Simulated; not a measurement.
Consider LiMoO2 (R-3m).

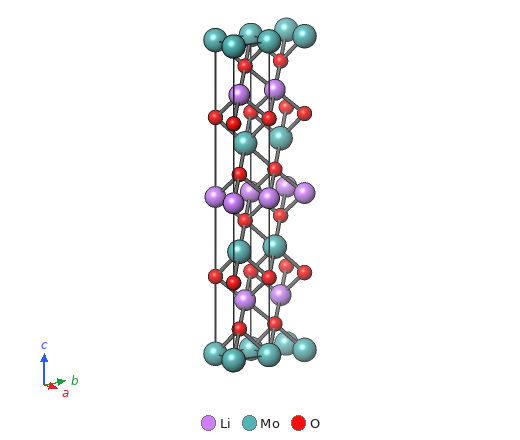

The structure (lithium purple, molybdenum teal, oxygen red). Bonds to atoms that aren't drawn are left out. 1×2×1 conventional cells are drawn. Some periodic images of atoms are drawn too.

```cif
data_structure
_symmetry_space_group_name_H-M 'P 1'
_symmetry_Int_Tables_number 1
_cell_length_a 5.5836
_cell_length_b 5.5836
_cell_length_c 5.5836
_cell_angle_alpha 28.716
_cell_angle_beta 28.716
_cell_angle_gamma 28.716
_cell_volume 35.53
loop_
_atom_site_label
_atom_site_type_symbol
_atom_site_fract_x
_atom_site_fract_y
_atom_site_fract_z
_atom_site_occupancy
Li1 Li 0.50000 0.50000 0.50000 1
Mo2 Mo 0.00000 0.00000 0.00000 1
O3 O 0.24639 0.24639 0.24639 1
O4 O 0.75361 0.75361 0.75361 1
```

The cell and positions are those that the Materials Project relaxed with its own functionals (PBE, PBE+U or r2SCAN), kept fixed. The program's search for lower electronic states was switched off, so nothing shows that the state found is the lowest. PAW set soft_2, made with PBE.

A constrained-RPA run (non-magnetic LDA; Mo t2g, bands v2 to c1, 8×8×8 mesh, medium accuracy) builds 3 functions on bands 6.0 eV wide, with 3.0 electrons in the window. The bare on-site interaction is 11.4 eV and the bare J 0.40 eV.

Question: Estimate U, U′ and J.

On the Mo t2g shell, U = 3.05 eV (27 % of the bare value), U′ = 2.43 eV, J = 0.28 eV.

The parent state is non-magnetic and the interaction static (zero frequency); U depends on the window and the orbitals, so it belongs to this model alone.

Measured cost: 19 min on 4 threads of Arm Neoverse V2, shared host (SCF and constrained RPA, LDA, LiMoO2, 4 atoms, k-mesh 10×10×10, cutoff 420 eV, screening k-mesh 8×8×8).

[Paths, hosts, dates, memory and timing lines, banners, echoed tables and standing remarks are left out of the program output.]

[Logs are printed without paths, hosts, clocks, repeated set-up lines and the standing remarks that a program may print on its own settings, such as how far it seeks lower states.]

[Runs of the session that timed out or met a known fault of the program may be left out.]

[Hosts, paths, dates, database ids (printed as entryN), source tags and the programs' standing remarks are cut or masked in the printed files.]
